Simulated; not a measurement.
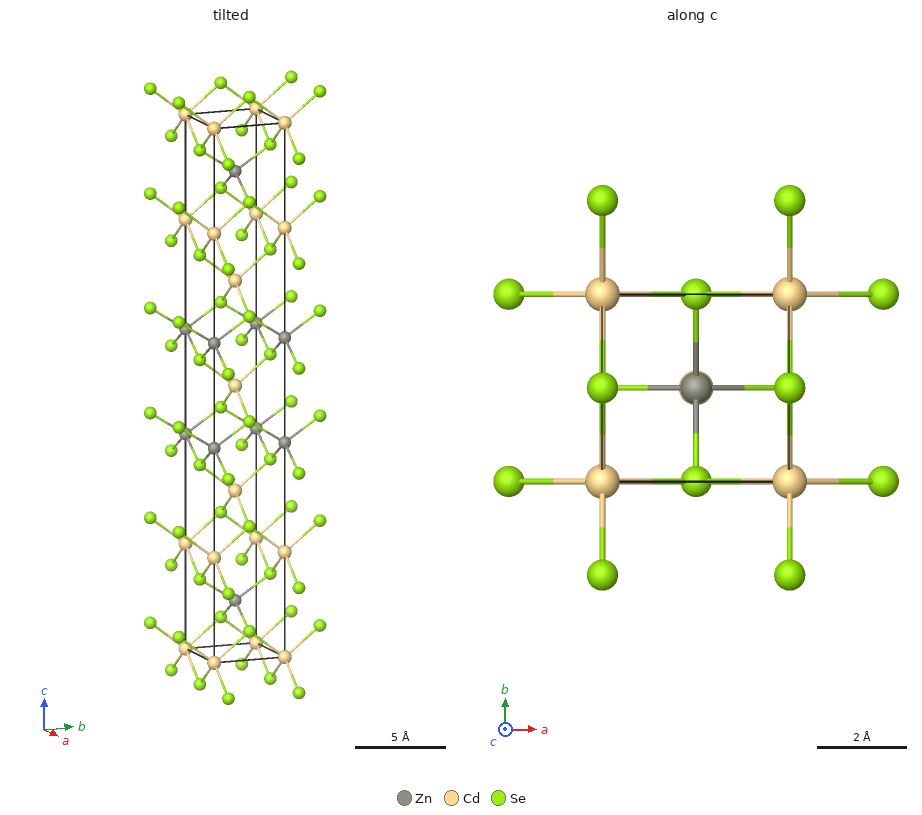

Crystal structure, ball-and-stick style, seen slightly off an axis and along the c axis. Lines trace the edges of the conventional unit cell. Some atoms of the next cells are drawn as well. Cell: a = 4.23 Å, b = 4.23 Å, c = 30.31 Å, α = 90.00°, β = 90.00°, γ = 90.00°.

The model was built from a structure type filled with these elements by a generator (whether the compound takes this form wasn't checked). Earlier steps of the study, as a rule a relaxation of our own, may have changed the cell and positions, so they can lie some per cent off the listed ones. A calculation with the program used it as input.

### What can be read from this drawing?

The material is Zn2Cd3Se5. The structure has I-4m2 (No. 119) symmetry and a body-centred tetragonal lattice. Atoms per cell: 20 (4 Zn, 6 Cd, 10 Se). Zn bonds to four Se in a tetrahedral arrangement at about 2.5 Å. Cd is coordinated by four Se in a tetrahedral arrangement at about 2.7 Å. Se takes three kinds of site: 4f with two Zn and two Cd in a distorted tetrahedral arrangement (about 2.5 Å to Zn, 2.7 Å to Cd); 2c with four Cd in a tetrahedral arrangement at about 2.7 Å; 4f with two Zn and two Cd in a distorted tetrahedral arrangement (about 2.5 Å to Zn, 2.7 Å to Cd). The bonds build a three-dimensional framework.

Calculation details: DFT PBE, scalar-relativistic, plane waves, PAW; E_cut = 420 eV, k-points about 0.21 Å⁻¹ apart, Gaussian smearing of 0.02 eV, no spin polarisation.

### What is the band gap, if any?

A semiconductor at this level, with a gap of 0.64 eV, direct.

### How charged are the atoms, by the Bader scheme?

Zn +0.75 e; Cd +0.72 e; Se -0.73 e.

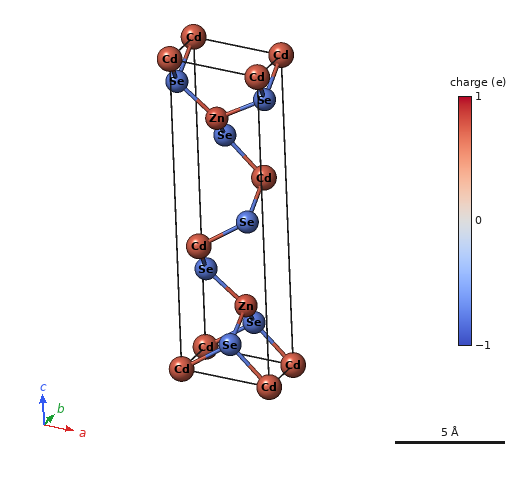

The atoms coloured by those charges. The run's cell of 10 atoms is drawn in a reduced setting, so axes and origin can differ from the first picture.

### Is this an equilibrium geometry for the method given?

Yes. All forces vanish to within 0.01 eV/Å. The pressure is 0.0 GPa, close to zero.

The PBE single point behind this (10 atoms in its input) took 16 min of wall time on 4 threads of AMD EPYC (Zen 3), with a peak memory of 4.7 GiB. The command was `dft run input.yaml --threads 4 --pin off --max-ram 8192MiB --backend cpu --events-out ev --progress --plain --runs-dir out`. The host was shared with other jobs. The program was a development build.
